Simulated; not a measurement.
# Relaxation around N on the O site in YScO₃

N on the O site in YScO₃, a crystal with space group Pnma: neutral, in a supercell of 40 atoms whose total spin moment was set to 1 μB. The atoms were relaxed with PBEsol.

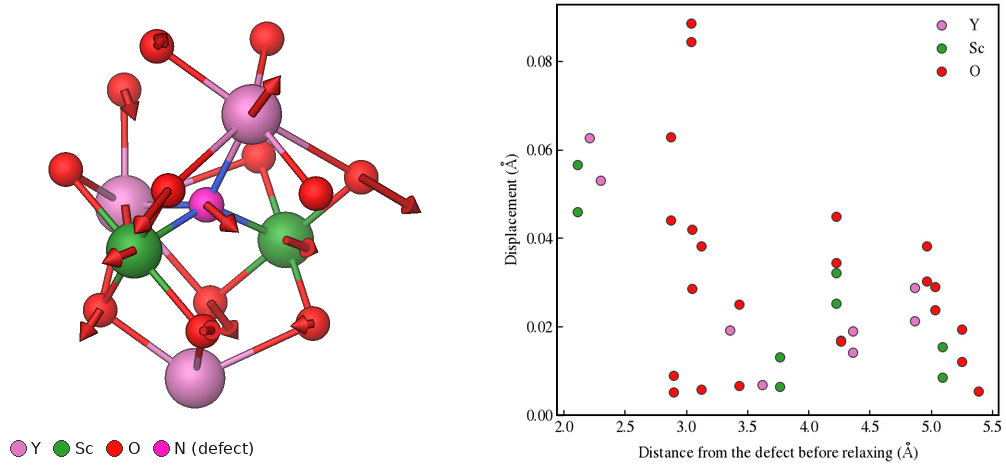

Left: the surroundings of the defect before relaxing, with arrows 17 times as long as the displacements. Right: how far each other atom moves.

The nearest neighbours of the N atom are two Sc and two Y. Their distance from it grows from 2.19 to 2.23 Å on average. The largest displacement of another atom is 0.09 Å; beyond 3.9 Å, half the shortest distance between a defect and its periodic image, no atom moves by more than 0.05 Å.

Cost of the run (relaxation of atoms, PBEsol, spin-polarised, Y8Sc8NO23, 40 atoms, k-mesh 1×1×1, cutoff 420 eV): 62 s of wall time on 4 threads of Arm Neoverse V2, shared host.
